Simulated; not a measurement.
# TiSi2: candidate structures, part 2 of 3

2 trial structures of TiSi2 are relaxed, then compared.

DFT r2SCAN, scalar-relativistic, plane waves, PAW. Earlier steps stand in the parts before.

**6. Quick check of gap, pressure and forces (candidate B)**

input.yaml reads:

```yaml
crystal:
  lattice:
    - [0.0, 3.4969723051, 3.4969723051]
    - [3.4969723051, 0.0, 3.4969723051]
    - [3.4969723051, 3.4969723051, 0.0]
  atoms:
    - { symbol: Ti, position: [0.0, 0.0, 0.0] }
    - { symbol: Ti, position: [0.25, 0.25, 0.25] }
    - { symbol: Si, position: [0.625, 0.625, 0.625] }
    - { symbol: Si, position: [0.125, 0.625, 0.625] }
    - { symbol: Si, position: [0.625, 0.625, 0.125] }
    - { symbol: Si, position: [0.625, 0.125, 0.625] }
basis:
  ecutwfc: 500
kpoints:
  mp_grid: { grid: [4, 4, 4] }
hamiltonian:
  xc: r2scan
scf:
  occupations: { method: gaussian, width: 0.1 }
  lower_state_search: "off"
output:
  forces: true
  stress: true
  eigenvalues: true
```

On the command line:

```sh
$ dft run input.yaml --threads 1 --pin off --max-ram 3072MiB --backend cpu --events-out ev --progress --plain --runs-dir out
```

Standard output, cut to the lines that bear on the results:

```text
[...]
SCF converged after 8 iterations
Free energy (F): -7565.569883 eV
[...]
E sigma→0 (E₀):  -7565.552735 eV
Entropy (-TS):   -0.034294 eV (-5.716 meV/atom)
Fermi energy:    13.372489 eV
[...]
--- Forces (eV/Å), atoms counted from 1 ---
  atom   1  Ti    -0.00000000     0.00000000    -0.00000000
  atom   2  Ti    -0.00000000    -0.00000000     0.00000000
  atom   3  Si    -0.00000000     0.00000000    -0.00000000
  atom   4  Si    -0.00000000     0.00000000    -0.00000000
  atom   5  Si    -0.00000000     0.00000000    -0.00000000
  atom   6  Si    -0.00000000     0.00000000     0.00000000
[...]
--- Stress (GPa, compression-positive) ---
       -7.752829       0.000000      -0.000000
        0.000000      -7.752829       0.000000
        0.000000       0.000000      -7.752829
  P = ⅓ Tr σ = -7.7528 GPa (-77.528 kbar)
--- Band table (eV; the first three rows and the last of 8) ---
[... band rows left out ...]
[...]
```

Run time: 5.3 s. Hardware: 1 thread of Arm Neoverse V2, shared host; peak memory 0.6 GiB.

Read-out: pressure -7.8 GPa, largest force 0.00 eV/Å, gap on this mesh none (metal). With stress or forces this large, a rough relaxation on a coarse mesh goes ahead of the careful one.

**7. Rough relaxation on the coarse mesh (candidate B)**

input.yaml: that of step 6 with these lines changed.

```diff
@@ -25 +25,6 @@
   eigenvalues: true
+relax:
+  adjacent_minimum: "off"
+  f_tol: 0.04
+  max_steps: 70
+  cell: { stress_tol: 0.4 }
```

On the command line:

```sh
$ dft run input.yaml --threads 1 --pin off --max-ram 3072MiB --backend cpu --events-out ev --progress --plain --runs-dir out
```

Standard output:

```text
Warning: RAYON_NUM_THREADS=1 ignored (pool sized by the plan → 1); use --threads N
[... 10 set-up lines as earlier in the session ...]
Crystal: 6 atoms, lattice volume = 85.528 Å³
Basis set: ecut = 500 eV, 2109 PW (Γ), exchange–correlation on 160×160×160 points (64 copies of the dense FFT grid, shifted against one another)
Bands: 26, of which v1, the nominal top of the filled ones, is band 20 counted from 1 (19 counted from 0)
Symmetry: 48 space group operations
Space group: Fd-3m (ITA 227), of the structure as read, at distance tolerance 4.4e-5 Å
k-points: 8 of 64
[... 10 set-up lines as earlier in the session ...]
SCF iter   1: F=-7565.520164 eV  HF=-7565.488862 eV  |F-HF|=3.13e-2  |Δ(HF+E_count)|=         —  Δρ=1.18e-2  dr2=1.05e-1  dr2_τ=5.88e-2  ethr=1.77e-3  ⟨swp⟩=6.0  Hψ=1045  notcnv=0
preconditioner: auto → none  [insulator: Δε(μ)=0.122 eV  Ē_g=6.769 eV  σ=0.100 eV  W_gap=0.57  n_scr=14 (ndim 8)  ℏωp=19.7 eV  f_vac=0.000  D(μ)=6.87/eV (n_scr^D=64)  ε∞_Penn≈9.4]
SCF iter   2: F=-7565.477613 eV  HF=-7565.587005 eV  |F-HF|=1.09e-1  |Δ(HF+E_count)|=   9.81e-2  Δρ=9.06e-3  dr2=1.27e-1  dr2_τ=5.17e-3  ethr=2.63e-4  ⟨swp⟩=2.4  Hψ=504  notcnv=0  defer=9
SCF iter   3: F=-7565.516197 eV  HF=-7565.579322 eV  |F-HF|=6.31e-2  |Δ(HF+E_count)|=   7.68e-3  Δρ=7.13e-3  dr2=7.37e-2  dr2_τ=2.11e-3  ethr=2.63e-4  ⟨swp⟩=2.4  Hψ=386  notcnv=0  defer=9
SCF iter   4: F=-7565.562850 eV  HF=-7565.571034 eV  |F-HF|=8.18e-3  |Δ(HF+E_count)|=   8.29e-3  Δρ=2.96e-3  dr2=1.06e-2  dr2_τ=5.83e-5  ethr=1.84e-4  ⟨swp⟩=1.9  Hψ=283  notcnv=0  defer=9
SCF iter   5: F=-7565.569387 eV  HF=-7565.569933 eV  |F-HF|=5.46e-4  |Δ(HF+E_count)|=   1.10e-3  Δρ=7.03e-4  dr2=7.07e-4  dr2_τ=4.75e-6  ethr=2.66e-5  ⟨swp⟩=1.9  Hψ=274  notcnv=0  defer=7
SCF iter   6: F=-7565.569876 eV  HF=-7565.569882 eV  |F-HF|=6.20e-6  |Δ(HF+E_count)|=   5.15e-5  Δρ=1.05e-4  dr2=1.12e-5  dr2_τ=1.43e-7  ethr=1.77e-6  ⟨swp⟩=2.0  Hψ=278  notcnv=0  defer=7
SCF iter   7: F=-7565.569883 eV  HF=-7565.569883 eV  |F-HF|=5.20e-9  |Δ(HF+E_count)|=   6.38e-7  Δρ=8.41e-6  dr2=4.52e-8  dr2_τ=5.77e-9  ethr=2.50e-10  ⟨swp⟩=6.9  Hψ=1116  notcnv=0
SCF iter   8: F=-7565.569883 eV  HF=-7565.569883 eV  |F-HF|=2.57e-9  |Δ(HF+E_count)|=   2.52e-8  Δρ=2.27e-6  dr2=3.47e-9  dr2_τ=4.35e-10  ethr=1.13e-10  ⟨swp⟩=1.9  Hψ=680  notcnv=0
SCF 1 converged in 8 iterations: F = -7565.569883 eV  dr2 = 3.47e-9
relax step   1: F+E_penalty+E_count = -7565.56988254 eV  Δ(F+E_penalty+E_count) = +0.000e0 eV  max|allowed force component| = 1.696e-17 eV/Å  Δτ_max = 0.0000 Å  P = -7.753 GPa  Ω = 85.528 Å³  (8 SCF iters, dr2 threshold 1.00e-7 eV, accepted)
Crystal: 6 atoms, lattice volume = 81.078 Å³
Basis set: ecut = 500 eV, 2085 PW (Γ), exchange–correlation on 160×160×160 points (64 copies of the dense FFT grid, shifted against one another)
[... 2 set-up lines as earlier in the session ...]
iter 1 solved again at ethr=1.67e-5 eV; its pass at ethr=3.10e-3 eV (dr2=6.69e-3 eV) is discarded
SCF iter   1: F=-7565.686569 eV  HF=-7565.603780 eV  |F-HF|=8.28e-2  |Δ(HF+E_count)|=         —  Δρ=2.35e-3  dr2=6.68e-3  dr2_τ=4.81e-2  ethr=1.67e-5  ⟨swp⟩=1.4  Hψ=1321  notcnv=0
preconditioner: auto → Kerker (q_TF=auto, 2.425 Å⁻¹)  [metal: Δε(μ)=0.059 eV  Ē_g=6.990 eV  σ=0.100 eV  W_gap=0.32  n_scr=14 (ndim 8)  ℏωp=20.2 eV  f_vac=0.000  D(μ)=7.49/eV (n_scr^D=88)]
SCF iter   2: F=-7565.692522 eV  HF=-7565.692960 eV  |F-HF|=4.39e-4  |Δ(HF+E_count)|=   8.92e-2  Δρ=1.39e-3  dr2=1.36e-3  dr2_τ=7.96e-5  ethr=1.67e-5  ⟨swp⟩=2.0  Hψ=448  notcnv=0
SCF iter   3: F=-7565.692132 eV  HF=-7565.692849 eV  |F-HF|=7.17e-4  |Δ(HF+E_count)|=   1.11e-4  Δρ=8.40e-4  dr2=9.83e-4  dr2_τ=4.12e-5  ethr=3.40e-6  ⟨swp⟩=2.5  Hψ=339  notcnv=0
SCF iter   4: F=-7565.692688 eV  HF=-7565.692710 eV  |F-HF|=2.20e-5  |Δ(HF+E_count)|=   1.39e-4  Δρ=1.92e-4  dr2=4.16e-5  dr2_τ=3.09e-6  ethr=2.46e-6  ⟨swp⟩=2.1  Hψ=286  notcnv=0
SCF iter   5: F=-7565.692698 eV  HF=-7565.692704 eV  |F-HF|=5.96e-6  |Δ(HF+E_count)|=   6.10e-6  Δρ=7.12e-5  dr2=9.11e-6  dr2_τ=1.70e-7  ethr=1.04e-7  ⟨swp⟩=2.4  Hψ=366  notcnv=0
SCF iter   6: F=-7565.692703 eV  HF=-7565.692703 eV  |F-HF|=3.85e-8  |Δ(HF+E_count)|=   9.08e-7  Δρ=1.81e-5  dr2=1.90e-7  dr2_τ=1.25e-8  ethr=1.50e-9  ⟨swp⟩=3.9  Hψ=887  notcnv=0
SCF 2 converged in 6 iterations: F = -7565.692703 eV  dr2 = 1.90e-7
relax step   2: F+E_penalty+E_count = -7565.69270295 eV  Δ(F+E_penalty+E_count) = -1.228e-1 eV  max|allowed force component| = 1.388e-16 eV/Å  Δτ_max = 0.0000 Å  P = -0.617 GPa  Ω = 81.078 Å³  energy of the carried Pulay correction = +1.385e-3 eV  (6 SCF iters, dr2 threshold 6.00e-7 eV, accepted)
Crystal: 6 atoms, lattice volume = 80.715 Å³
iter 1 solved again at ethr=1.37e-7 eV; its pass at ethr=3.10e-3 eV (dr2=5.48e-5 eV) is discarded
SCF iter   1: F=-7565.693397 eV  HF=-7565.692851 eV  |F-HF|=5.45e-4  |Δ(HF+E_count)|=         —  Δρ=2.10e-4  dr2=5.21e-5  dr2_τ=3.53e-4  ethr=1.37e-7  ⟨swp⟩=2.1  Hψ=1135  notcnv=0
preconditioner: auto → Kerker (q_TF=auto, 2.427 Å⁻¹)  [metal: Δε(μ)=0.070 eV  Ē_g=7.017 eV  σ=0.100 eV  W_gap=0.37  n_scr=14 (ndim 8)  ℏωp=20.2 eV  f_vac=0.000  D(μ)=7.35/eV (n_scr^D=88)]
SCF iter   2: F=-7565.693439 eV  HF=-7565.693442 eV  |F-HF|=3.59e-6  |Δ(HF+E_count)|=   5.91e-4  Δρ=1.16e-4  dr2=9.54e-6  dr2_τ=6.05e-7  ethr=1.30e-7  ⟨swp⟩=2.0  Hψ=372  notcnv=0
SCF iter   3: F=-7565.693436 eV  HF=-7565.693441 eV  |F-HF|=4.97e-6  |Δ(HF+E_count)|=   1.14e-6  Δρ=7.09e-5  dr2=6.89e-6  dr2_τ=2.74e-7  ethr=2.38e-8  ⟨swp⟩=2.1  Hψ=271  notcnv=0
SCF iter   4: F=-7565.693440 eV  HF=-7565.693440 eV  |F-HF|=2.30e-7  |Δ(HF+E_count)|=   9.47e-7  Δρ=1.91e-5  dr2=4.05e-7  dr2_τ=2.24e-8  ethr=1.50e-9  ⟨swp⟩=2.9  Hψ=733  notcnv=0
SCF 3 converged in 4 iterations: F = -7565.693440 eV  dr2 = 4.05e-7
relax step   3: F+E_penalty+E_count = -7565.69344009 eV  Δ(F+E_penalty+E_count) = -7.371e-4 eV  max|allowed force component| = 9.560e-17 eV/Å  Δτ_max = 0.0000 Å  P = +0.071 GPa  Ω = 80.715 Å³  energy of the carried Pulay correction = +1.501e-3 eV  (4 SCF iters, dr2 threshold 6.00e-7 eV, accepted)
Basis set: ecut = 500 eV, 2085 PW (Γ), exchange–correlation on 144×144×144 points (64 copies of the dense FFT grid, shifted against one another)
[... 1 set-up line as earlier in the session ...]
iter 1 solved again at ethr=4.54e-7 eV; its pass at ethr=3.10e-3 eV (dr2=1.82e-4 eV) is discarded
SCF iter   1: F=-7565.692053 eV  HF=-7565.692050 eV  |F-HF|=3.65e-6  |Δ(HF+E_count)|=         —  Δρ=1.01e-4  dr2=1.15e-6  dr2_τ=1.00e-5  ethr=4.54e-7  ⟨swp⟩=2.9  Hψ=1551  notcnv=0
preconditioner: auto → Kerker (q_TF=auto, 2.427 Å⁻¹)  [metal: Δε(μ)=0.071 eV  Ē_g=7.017 eV  σ=0.100 eV  W_gap=0.37  n_scr=14 (ndim 8)  ℏωp=20.2 eV  f_vac=0.000  D(μ)=7.33/eV (n_scr^D=88)]
SCF iter   2: F=-7565.692050 eV  HF=-7565.692049 eV  |F-HF|=5.66e-7  |Δ(HF+E_count)|=   7.58e-7  Δρ=5.54e-5  dr2=5.09e-7  dr2_τ=4.35e-7  ethr=2.87e-9  ⟨swp⟩=2.0  Hψ=336  notcnv=0
SCF iter   3: F=-7565.692049 eV  HF=-7565.692050 eV  |F-HF|=2.54e-7  |Δ(HF+E_count)|=   6.54e-7  Δρ=1.41e-5  dr2=2.90e-7  dr2_τ=1.35e-8  ethr=1.27e-9  ⟨swp⟩=3.0  Hψ=355  notcnv=0
SCF iter   4: F=-7565.692050 eV  HF=-7565.692050 eV  |F-HF|=8.53e-10  |Δ(HF+E_count)|=   3.64e-8  Δρ=3.25e-6  dr2=8.10e-9  dr2_τ=2.37e-9  ethr=7.25e-10  ⟨swp⟩=2.0  Hψ=253  notcnv=0
SCF iter   5: F=-7565.692050 eV  HF=-7565.692050 eV  |F-HF|=3.95e-10  |Δ(HF+E_count)|=   3.02e-9  Δρ=7.99e-7  dr2=9.60e-10  dr2_τ=3.05e-11  ethr=9.60e-12  ⟨swp⟩=4.4  Hψ=714  notcnv=0
SCF 4 converged in 5 iterations: F = -7565.692050 eV  dr2 = 9.60e-10
relax step   4: F+E_penalty+E_count = -7565.69204963 eV  Δ(F+E_penalty+E_count) = +1.390e-3 eV  max|allowed force component| = 1.126e-16 eV/Å  Δτ_max = 0.0000 Å  P = +0.064 GPa  Ω = 80.715 Å³  stress off target by 6.35e-2 GPa  SCF on the basis re-selected at this cell (its energy is not comparable with the rows above)  (5 SCF iters)
basis re-selected at this cell: Δ(F+E_penalty+E_count) = +1.390e-3 eV, ΔP = -0.008 GPa vs the last step (what re-selecting the basis moved, of the pressure what is left beyond the Pulay correction that the steps carried, after the strain that the cell walked since its last selection, with what the two solves' SCF thresholds leave and, on support functions, any second-order correction that the steps lacked; it is no measure of the basis error at this ecutwfc). The dense FFT grid was sized anew with the basis: this SCF ran on 36×36×36 points, the steps before it on 40×40×40, so part of this shift can come from that change (see relax.cell in the input reference). This SCF's stress stands 6.35e-2 GPa from its target on what of the cell is left free (relax.cell.stress_tol is 4.00e-1 GPa) and its largest allowed force component is 1.13e-16 eV/Å (relax.f_tol is 4.00e-2 eV/Å): within both
SCF converged after 5 iterations
Free energy (F): -7565.692050 eV
Harris-Foulkes:  -7565.692050 eV  (|F-HF|=3.95e-10)
Internal energy: -7565.655392 eV  (E = F + TS)
E sigma→0 (E₀):  -7565.673721 eV
Entropy (-TS):   -0.036658 eV (-6.110 meV/atom)
Fermi energy:    14.266463 eV
--- Per-component energies (eV) ---
  E_band       = -219.860481
  E_kinetic    = 729.095030
  E_local      = -1936.414998  (includes V_loc(G=0)·N_el)
  E_nonlocal   = 111.848696
  E_hartree    = 850.123495
  E_xc         = -401.283465
  E_vxc        = -479.491423  (∫ρ·V_xc dr)
  E_paw        = -4192.559078  (= ΣΔE_a)
  E_vpaw       = -372.280109  (= ΣTr[D̂ρ^β])
  E_aug_tail   = 0.000221  (compensation charges beyond the density's cutoff)
  E_vtau       = 27.135649  (kinetic-family band-sum trace: ∫τ·v_τ [+ j·A + Jᵃ·Aᵃ] dr)
  E_ewald      = -2725.652647
  E_core_change = -0.812646  (= ΣΔE_core)
  E_smearing   = -0.036658  (= −TS)
  E_closure    = 0.000000  (closes the sum)
  Σ components = -7565.692050   (vs F -7565.692050, Δ=0.00e0)
--- Forces (eV/Å), atoms counted from 1 ---
  atom   1  Ti    -0.00000000    -0.00000000    -0.00000000
  atom   2  Ti     0.00000000     0.00000000     0.00000000
  atom   3  Si    -0.00000000     0.00000000     0.00000000
  atom   4  Si    -0.00000000     0.00000000     0.00000000
  atom   5  Si    -0.00000000     0.00000000     0.00000000
  atom   6  Si    -0.00000000     0.00000000     0.00000000
  max |Σ_I F_I| component: 1.85e-17 eV/Å
--- Stress (GPa, compression-positive) ---
        0.063511       0.000000       0.000000
        0.000000       0.063511      -0.000000
        0.000000      -0.000000       0.063511
  P = ⅓ Tr σ = 0.0635 GPa (0.635 kbar)
--- Band table (eV; the first three rows and the last of 8) ---
  k-point 0: bands = ["-45.1875", "-45.1183", "-20.4846", "-20.4846", "-20.4846", "-20.3243", "-20.3243", "-20.3243", "-1.2997", "5.4015", "7.9706", "7.9706", "7.9706", "8.1431", "8.1431", "8.1431", "9.5645", "9.5645", "12.8089", "14.8844", "14.8844", "14.8844", "16.0610", "16.0610", "16.5970", "16.5970"]
  k-point 1: bands = ["-45.1802", "-45.1255", "-20.4954", "-20.4954", "-20.4871", "-20.3261", "-20.3138", "-20.3138", "-0.7806", "3.7420", "6.7848", "6.9534", "6.9534", "8.8113", "8.8113", "10.6614", "10.6614", "10.8492", "13.5613", "14.4276", "14.9634", "14.9634", "15.3255", "15.3255", "16.1723", "16.1723"]
  k-point 2: bands = ["-45.1701", "-45.1356", "-20.5052", "-20.5052", "-20.4909", "-20.3267", "-20.3044", "-20.3044", "0.1247", "2.0945", "6.4774", "6.5240", "6.5240", "9.0328", "9.0328", "11.9377", "11.9377", "12.2343", "13.5948", "14.2140", "14.2140", "15.5774", "15.5816", "15.5816", "16.1513", "16.1513"]
  k-point 7: bands = ["-45.1528", "-45.1528", "-20.5280", "-20.5280", "-20.4070", "-20.4070", "-20.2851", "-20.2851", "1.2330", "1.2330", "5.1145", "5.1145", "9.2878", "9.2878", "9.7800", "9.7800", "12.5854", "12.5854", "13.7300", "13.7300", "14.7769", "14.7769", "15.8677", "15.8677", "16.3301", "16.3301"]
--- Relaxed structure (3 steps of the walk, 3 accepted, 1 SCFs on fresh bases) ---
  F+E_penalty+E_count = -7565.69204963 eV   max|allowed force component| = 1.126e-16 eV/Å   (the final SCF, on the basis selected at the relaxed cell)
  cell:  # Å, volume = 80.7149 Å³
    - [-9.553822561679231e-35, 3.4301091765623, 3.4301091765623]
    - [3.4301091765623, 1.3375351586350926e-34, 3.4301091765623]
    - [3.4301091765623, 3.4301091765623, 1.146458707401508e-34]
  atoms:
    - { symbol: Ti, position: [-3.979981322687058e-33, 1.9788380736339447e-33, 2.5483386529430814e-33] }
    - { symbol: Ti, position: [0.25, 0.25, 0.25] }
    - { symbol: Si, position: [0.6250000000000001, 0.6250000000000001, 0.6250000000000001] }
    - { symbol: Si, position: [0.1250000000000001, 0.6250000000000001, 0.6250000000000001] }
    - { symbol: Si, position: [0.6250000000000001, 0.6250000000000001, 0.1250000000000001] }
    - { symbol: Si, position: [0.6250000000000001, 0.1250000000000001, 0.6250000000000001] }
```

Wall time 17 s (1 thread of Arm Neoverse V2, shared host); peak memory 0.61 GiB.

Relaxation path:

```
step  energy from step 1 (eV/cell)  largest force component (eV/Å)  pressure (GPa)  volume (Å³)
   1                        0.0000                          0.0000           -7.75        85.53
   2                       -0.1228                          0.0000           -0.62        81.08
   3                       -0.1236                          0.0000            0.07        80.71
   4                       -0.1222                          0.0000            0.06        80.71
```

Step 1 is the start. Step 4 repeats the geometry before it on a plane-wave basis chosen anew for that cell, so its energy need not be comparable with the rows above.

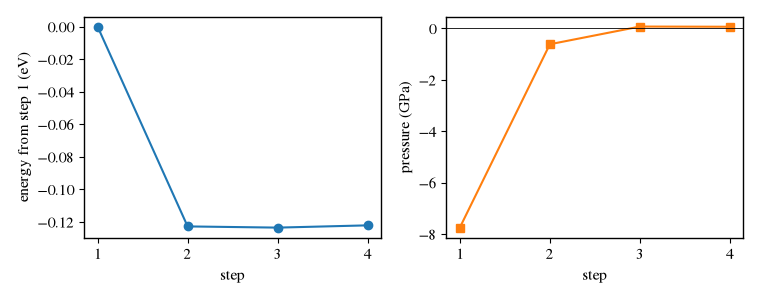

Energy and pressure along the relaxation.

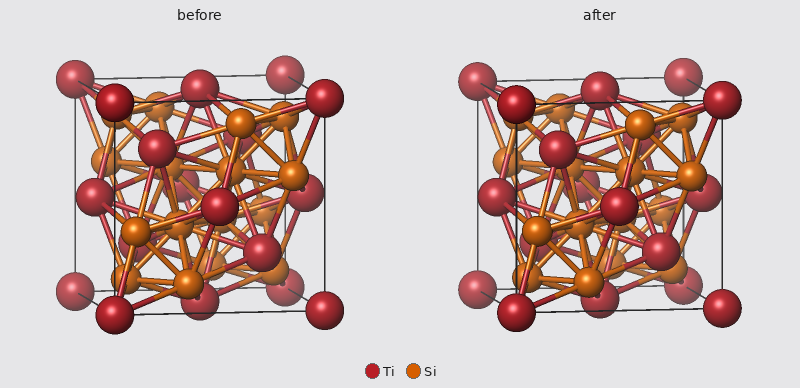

The structure before (left) and after (right) the relaxation, drawn at the same scale.

Lengths and angles in the start's conventional setting:

|  | before | after | change |
| --- | --- | --- | --- |
| a (Å) | 6.994 | 6.860 | -1.9 % |
| b (Å) | 6.994 | 6.860 | -1.9 % |
| c (Å) | 6.994 | 6.860 | -1.9 % |
| volume (Å³/atom) | 14.25 | 13.45 | -5.6 % |
| shortest distance (Å) | 2.473 | 2.425 | -1.9 % |
| space group (0.01 Å) | Fd-3m | Fd-3m | same |

The run keeps the 48 symmetry operations of the start, so it could not have lowered the symmetry.

[end of part 2 of 3]
